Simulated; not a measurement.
Single-point calculation, with input and output: TmCu

The run: single-point calculation of TmCu (Pm-3m, 2 atoms in the cell). Method and program: DFT, LDA, PAW with the program's default frozen-core files, scalar-relativistic, no spin polarisation.

The structure derives from a Materials Project entry. Its volume is 0.74 times that of the source entry. It belongs to a series of runs on one base structure; here: volume scaled by 0.74, no spin polarisation, PAW files. Figures and captions count atoms from 1; the log counts them from 0 in places.

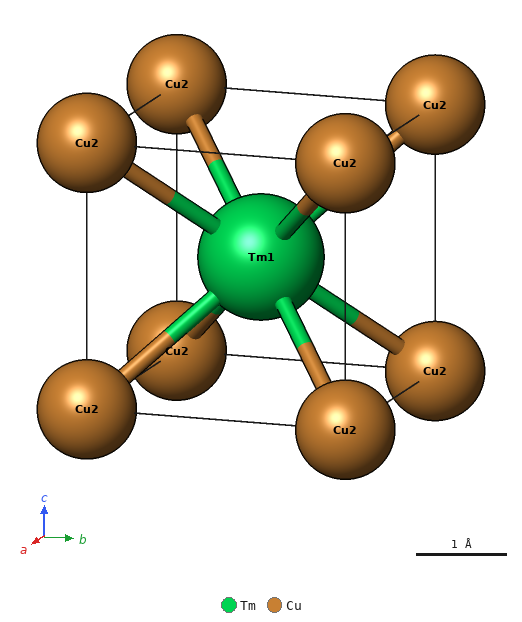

Fig. 1: The structure (ball-and-stick view of the cell of the calculation, seen slightly off an axis; atoms are numbered from 1 in the order of the input).

**Results in brief**

```tsv
quantity	value
outcome	converged
space group (tolerance 0.01 Å)	Pm-3m (221)
electrons treated	42
free energy	−19237.5719 eV
Fermi energy	20.514 eV
pressure	31.61 GPa
largest force (length of the vector)	under 0.001 eV/Å
hardware	1 thread of Arm Neoverse V1, 24 GiB of memory available, shared host
wall time	4.4 s
peak memory	0.34 GiB
```

**Notes**

The f shell of Tm is treated without spin polarisation, U or localised f states, so volume, moduli and energies can differ much from those of the real material. The cell is under a pressure of 32 GPa at this level, so it is not at its equilibrium volume.

**Input**
```yaml
crystal:
  lattice:
    - [3.0612824499, 0.0, 0.0]
    - [0.0, 3.0612824499, 0.0]
    - [0.0, 0.0, 3.0612824499]
  atoms:
    - { symbol: Tm, position: [0.5, 0.5, 0.5] }
    - { symbol: Cu, position: [0.0, 0.0, 0.0] }
kpoints:
  mp_grid: { grid: [10, 10, 10] }
scf:
  occupations: { method: fermi_dirac, width: 0.08 }
hamiltonian:
  xc: lda
  pseudopotentials: { kind: paw }
output:
  forces: true
  stress: true
  eigenvalues: true
  write_density: true
  write_potential: true
  elf: true
  volumetric_format: npy
```

Launch command:
```bash
dft run input.yaml --threads 1 --pin off --max-ram 3072MiB --backend cpu --events-out ev --progress --plain --runs-dir out
```

**The program's output**
```
Engine: dft, aarch64-unknown-linux-gnu
Pseudopotentials: kind: paw
Pseudopotential: Tm, paw, valence charge 23, recommended cutoff 420 eV (normal), Tm.paw
Pseudopotential: Cu, paw, valence charge 19, recommended cutoff 420 eV (normal), Cu.paw
Functional definition: SPW92
  exchange = slater_x
  correlation = pw_c
Crystal: 2 atoms, lattice volume = 28.689 Å³
Basis set: ecut = 420 eV, 587 PW (Γ)
Bands: 26, of which v1, the nominal top of the filled ones, is band 21 counted from 1 (20 counted from 0)
Symmetry: 48 space group operations
Space group: Pm-3m (ITA 221), of the structure as read, at distance tolerance 3.1e-5 Å
k-points: 56 of 1000
Non-local potential: Tm, projectors of the file, l = 0: 3, l = 1: 2, l = 2: 2, l = 3: 3
Non-local potential: Cu, projectors of the file, l = 0: 3, l = 1: 2, l = 2: 3, l = 3: 1
PAW form: soft (Blöchl's): semilocal exchange-correlation on the pseudo side does not see the compensation charge
PAW frozen core: Tm, regenerated for the run's functional, and the local potential with it (the file was generated under x = pbe(κ = 0.804, μ = 0.2195149727645171), c = pbe(β = 0.06672455060314922))
PAW frozen core: Cu, regenerated for the run's functional, and the local potential with it (the file was generated under x = pbe(κ = 0.804, μ = 0.2195149727645171), c = pbe(β = 0.06672455060314922))
PAW one-centre angular grid: Tm, 590 points (default); XC on 64 Gauss nodes
PAW one-centre angular grid: Cu, 590 points (default); XC on 64 Gauss nodes
Initial density: superposition of atomic densities (neutral atoms: chi_scale 0, normalization atom), corrected by the library's trained network
Initial wavefunctions: pseudopotential atomic-orbital guess
Functional: x = slater, c = lda
SCF iter   1: F=—  HF=-19237.579285 eV  |F-HF|=—  |Δ(HF+E_count)|=         —  Δρ=1.59e-2  dr2=3.42e-2  ethr=1.77e-3  ⟨swp⟩=5.5  Hψ=6951  notcnv=0
preconditioner: auto → Kerker (q_TF=auto, 2.907 Å⁻¹)  [metal: Δε(μ)=0.007 eV  Ē_g=9.604 eV  σ=0.080 eV  W_gap=0.02  n_scr=18 (ndim 8)  ℏωp=39.2 eV  f_vac=0.000  D(μ)=7.93/eV (n_scr^D=170)]
SCF iter   2: F=—  HF=-19237.572881 eV  |F-HF|=—  |Δ(HF+E_count)|=   6.40e-3  Δρ=5.41e-3  dr2=3.50e-3  ethr=8.15e-5  ⟨swp⟩=2.0  Hψ=3252  notcnv=0
SCF iter   3: F=—  HF=-19237.571940 eV  |F-HF|=—  |Δ(HF+E_count)|=   9.41e-4  Δρ=2.67e-3  dr2=7.49e-4  ethr=8.34e-6  ⟨swp⟩=2.0  Hψ=2186  notcnv=0
SCF iter   4: F=—  HF=-19237.571889 eV  |F-HF|=—  |Δ(HF+E_count)|=   5.11e-5  Δρ=6.51e-4  dr2=5.33e-5  ethr=1.78e-6  ⟨swp⟩=2.0  Hψ=2398  notcnv=0
SCF iter   5: F=—  HF=-19237.571860 eV  |F-HF|=—  |Δ(HF+E_count)|=   2.97e-5  Δρ=3.50e-4  dr2=3.97e-5  ethr=1.27e-7  ⟨swp⟩=3.0  Hψ=2902  notcnv=0
SCF iter   6: F=—  HF=-19237.571879 eV  |F-HF|=—  |Δ(HF+E_count)|=   1.90e-5  Δρ=9.29e-5  dr2=2.18e-6  ethr=9.44e-8  ⟨swp⟩=2.0  Hψ=2429  notcnv=0
SCF iter   7: F=—  HF=-19237.571881 eV  |F-HF|=—  |Δ(HF+E_count)|=   1.97e-6  Δρ=3.67e-5  dr2=2.20e-7  ethr=5.19e-9  ⟨swp⟩=2.5  Hψ=2536  notcnv=0
SCF iter   8: F=-19237.571880 eV  HF=-19237.571880 eV  |F-HF|=2.17e-8  |Δ(HF+E_count)|=   1.19e-7  Δρ=1.18e-5  dr2=3.53e-8  ethr=2.38e-10  ⟨swp⟩=13.0  Hψ=14409  notcnv=0
SCF 1 converged in 8 iterations: F = -19237.571880 eV  dr2 = 3.53e-8
  Residual-converged pass: ⟨swp⟩=1.1  Hψ=1683  notcnv=0  max |occ|·‖R‖ = 7.1e-9 eV (tolerance 1.0e-8 eV)  dr2=3.53e-8  dr2_onsite=1.63e-8  max |Δocc| = 2.6e-11
  greatest PAW one-centre occupation: 1.000 electrons in one spin orbital (limit 2), on the Cu atom at site 1 (counted from 0), in its partial waves of l = 0
```

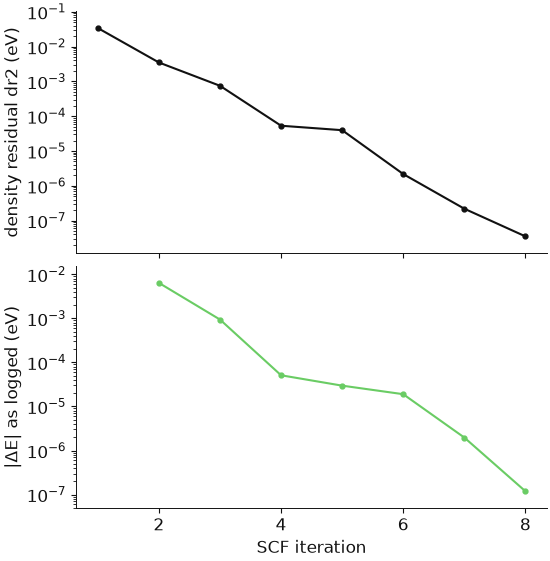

Fig. 2: Convergence of the self-consistent field: density residual dr2 and size of the energy change against the SCF iteration. The residual falls at every step.

```
SCF converged after 8 iterations
Free energy (F): -19237.571880 eV
Harris-Foulkes:  -19237.571880 eV  (|F-HF|=2.17e-8)
Internal energy: -19237.371696 eV  (E = F + TS)
E sigma→0 (E₀):  -19237.471788 eV
Entropy (-TS):   -0.200185 eV (-100.092 meV/atom)
Fermi energy:    20.513836 eV
--- Per-component energies (eV) ---
  E_band       = -77.521231
  E_kinetic    = 675.885971
  E_local      = -8829.996650  (includes V_loc(G=0)·N_el)
  E_nonlocal   = 1876.733261
  E_hartree    = 3805.434930
  E_xc         = -262.976767
  E_vxc        = -322.575275  (∫ρ·V_xc dr)
  E_paw        = -8917.504427  (= ΣΔE_a)
  E_vpaw       = -1088.425420  (= ΣTr[D̂ρ^β])
  E_aug_tail   = 0.000228  (compensation charges beyond the density's cutoff)
  E_ewald      = -7587.425676
  E_core_change = 2.477434  (= ΣΔE_core)
  E_smearing   = -0.200185  (= −TS)
  E_closure    = 0.000000  (closes the sum)
  Σ components = -19237.571880   (vs F -19237.571880, Δ=0.00e0)
--- Forces (eV/Å), atoms counted from 1 ---
  atom   1  Tm     0.00000000    -0.00000000    -0.00000000
  atom   2  Cu    -0.00000000     0.00000000     0.00000000
  max |Σ_I F_I| component: 5.93e-29 eV/Å
--- Stress (GPa, compression-positive) ---
       31.609026      -0.000000       0.000000
        0.000000      31.609026       0.000000
        0.000000       0.000000      31.609026
  P = ⅓ Tr σ = 31.6090 GPa (316.090 kbar)
--- Band table (eV; the first three rows and the last of 56) ---
  k-point 0: bands = ["-92.2441", "-50.0541", "-50.0541", "-50.0541", "-28.9762", "-1.9189", "-1.9189", "-1.9189", "12.5402", "15.4714", "15.4714", "16.8117", "16.8117", "16.8117", "20.1447", "20.1447", "20.1447", "20.2016", "20.2016", "20.2016", "20.3063", "21.8707", "21.8707", "29.0468", "29.0468", "29.0468"]
  k-point 1: bands = ["-92.2440", "-50.0547", "-50.0540", "-50.0540", "-28.9680", "-2.0598", "-1.9086", "-1.9086", "12.8109", "15.5197", "15.5811", "16.8025", "16.8025", "16.8167", "20.1474", "20.1565", "20.1565", "20.1696", "20.2142", "20.2142", "20.3135", "21.8399", "21.9363", "27.4782", "27.4782", "28.9474"]
  k-point 2: bands = ["-92.2440", "-50.0563", "-50.0539", "-50.0539", "-28.9465", "-2.4110", "-1.8816", "-1.8816", "13.5519", "15.6502", "15.8602", "16.7809", "16.7809", "16.8298", "20.0952", "20.1561", "20.1871", "20.1871", "20.2516", "20.2516", "20.3324", "21.7530", "21.8733", "25.9025", "25.9025", "28.2210"]
  k-point 55: bands = ["-92.2432", "-50.0593", "-50.0593", "-50.0593", "-28.7320", "-2.8160", "-2.8160", "-2.8160", "16.6575", "16.6575", "16.6575", "17.3040", "17.3040", "18.2600", "18.2600", "18.2600", "19.6778", "20.1972", "20.1972", "20.1972", "20.3178", "20.3178", "20.3178", "24.4682", "31.1135", "31.1135"]
```

**File rho_z.tsv**
```
# z_ang	rho[e/angstrom^3]
# format = dft-planar-average/11
# lattice	3.061282450	0.000000000	0.000000000
# lattice	0.000000000	3.061282450	0.000000000
# lattice	0.000000000	0.000000000	3.061282450
# sites	2
# site	69	1.530641225	1.530641225	1.530641225
# site	29	0.000000000	0.000000000	0.000000000
0.000000	2.921278e0
0.127553	2.572264e0
0.255107	1.807506e0
0.382660	1.107673e0
0.510214	6.860944e-1
0.637767	5.090512e-1
0.765321	4.971137e-1
0.892874	6.138844e-1
1.020427	8.687028e-1
1.147981	1.312786e0
1.275534	1.972688e0
1.403088	2.668300e0
1.530641	2.982432e0
1.658195	2.668300e0
1.785748	1.972688e0
1.913302	1.312786e0
2.040855	8.687028e-1
2.168408	6.138844e-1
2.295962	4.971137e-1
2.423515	5.090512e-1
2.551069	6.860944e-1
2.678622	1.107673e0
2.806176	1.807506e0
2.933729	2.572264e0
```

**File v_z.tsv**
```
# z_ang	v_es[eV]	v_tot[eV]
# format = dft-planar-average/11
# xc	lda
# density_cutoff_ev	1680
# datasets	Tm=:simpson_from_first_knot:soft:shift=-2652944	Cu=:simpson_from_first_knot:soft:shift=-2679975
# lattice	3.061282450	0.000000000	0.000000000
# lattice	0.000000000	3.061282450	0.000000000
# lattice	0.000000000	0.000000000	3.061282450
# sites	2
# site	69	1.530641225	1.530641225	1.530641225
# site	29	0.000000000	0.000000000	0.000000000
0.000000	9.513527e0	-3.102927e0
0.127553	9.718189e0	-2.817793e0
0.255107	1.032623e1	-2.007703e0
0.382660	1.128199e1	-8.231722e-1
0.510214	1.227307e1	3.253915e-1
0.637767	1.276302e1	8.382222e-1
0.765321	1.231935e1	2.596900e-1
0.892874	1.083584e1	-1.503700e0
1.020427	8.605264e0	-4.107501e0
1.147981	6.212209e0	-6.882260e0
1.275534	4.164443e0	-9.236360e0
1.403088	2.793351e0	-1.079279e1
1.530641	2.311921e0	-1.133412e1
1.658195	2.793351e0	-1.079279e1
1.785748	4.164443e0	-9.236360e0
1.913302	6.212209e0	-6.882260e0
2.040855	8.605264e0	-4.107501e0
2.168408	1.083584e1	-1.503700e0
2.295962	1.231935e1	2.596900e-1
2.423515	1.276302e1	8.382222e-1
2.551069	1.227307e1	3.253915e-1
2.678622	1.128199e1	-8.231722e-1
2.806176	1.032623e1	-2.007703e0
2.933729	9.718189e0	-2.817793e0
```

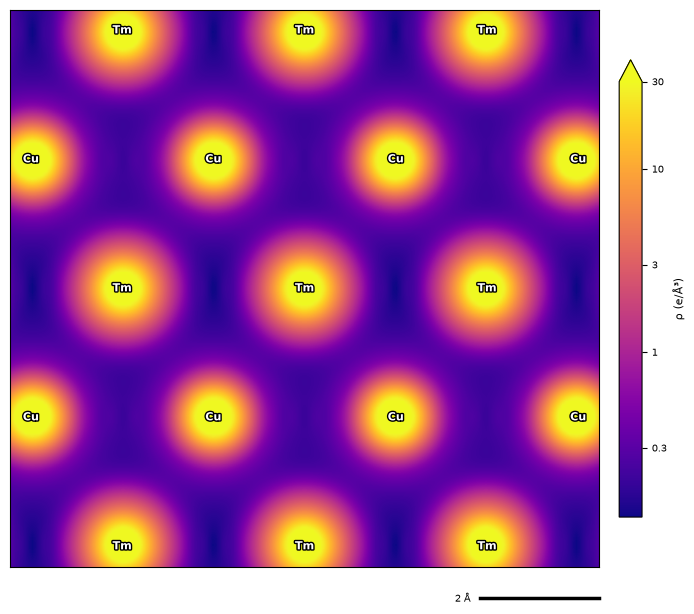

Fig. 3: Valence charge density (pseudo) on the (101) plane of the conventional cell. Atoms in the plane: Tm and Cu. Tm–Cu (2.65 Å): ρ is about 0.3 e/Å³ halfway. Away from the nuclei the density in this plane falls to 0.13 e/Å³ at its lowest. In a PAW calculation such maps are meaningful between the atoms, not at the nuclei.
